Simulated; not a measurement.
# Magnetic orders of SrFeO₃

SrFeO₃ in the cubic space group Pm3̄m, a = 3.829 Å. Several collinear patterns were run to self-consistency, and a Heisenberg model was made from the exchange couplings of one of them. Level: PBEsol+U, with U = 4.5 eV on Fe d.

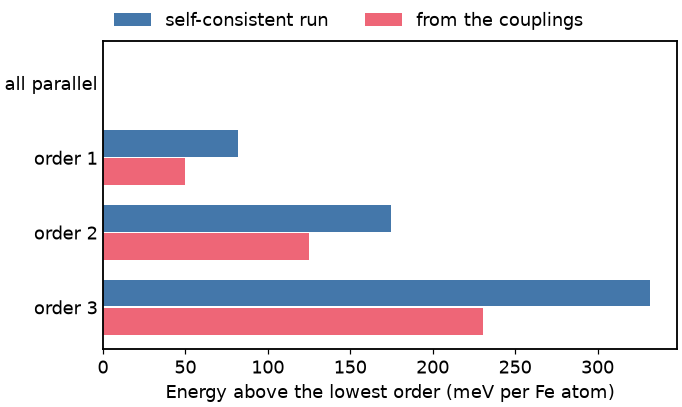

The table tells how many Fe neighbours at a given distance are antiparallel, for the strongest couplings that tell these orders apart (J in meV). Turning one neighbour from parallel to antiparallel adds 2J to the energy per atom. Other couplings, not listed, change the energies by up to 8.49 meV.

| order | of 6 at 3.83 Å (J = 20.8) | of 12 at 5.41 Å (J = −1.76) | of 24 at 8.56 Å (J = −0.22) | self-consistent (meV) | from couplings (meV) |
| --- | --- | --- | --- | --- | --- |
| all parallel | 0 | 0 | 0 | 0.00 | 0.00 |
| order 1 | 2 | 8 | 8 | 81.7 | 49.7 |
| order 2 | 4 | 8 | 16 | 175.0 | 124.7 |
| order 3 | 6 | 0 | 24 | 331.9 | 230.6 |

Of the four collinear orders, the one with all moments parallel is lowest. Order 3 costs the most, 331.9 meV. Other patterns weren't tried. The couplings, taken from small rotations in the lowest state, give these energies only roughly: they are off by up to 101.2 meV. The real crystal takes a spiral order below about 130 K (arXiv:2409.10214), which collinear runs can't give. The cell is a computed one from the Materials Project, not a measured one.

What the underlying runs cost (PBEsol+U, spin-polarised, SrFeO3, cutoff 420 eV), all on 4 threads of Intel Xeon Platinum 8259CL at 2.50GHz (Skylake/Cascade Lake), shared host:

| run | atoms | k-mesh | wall time |
| --- | --- | --- | --- |
| SCF | 5 | 8×8×8 | 3.9 s |
| SCF | 10 | 4×8×8 | 5.4 s |
| SCF | 10 | 8×4×8 | 9.7 s |
| SCF | 10 | 8×8×4 | 8.1 s |
| SCF, exchange couplings and bands, from a saved state | 5 | 8×8×8 | 45 s |

Each time is that of one step. Some steps read the files of earlier runs, which need not all be listed here.
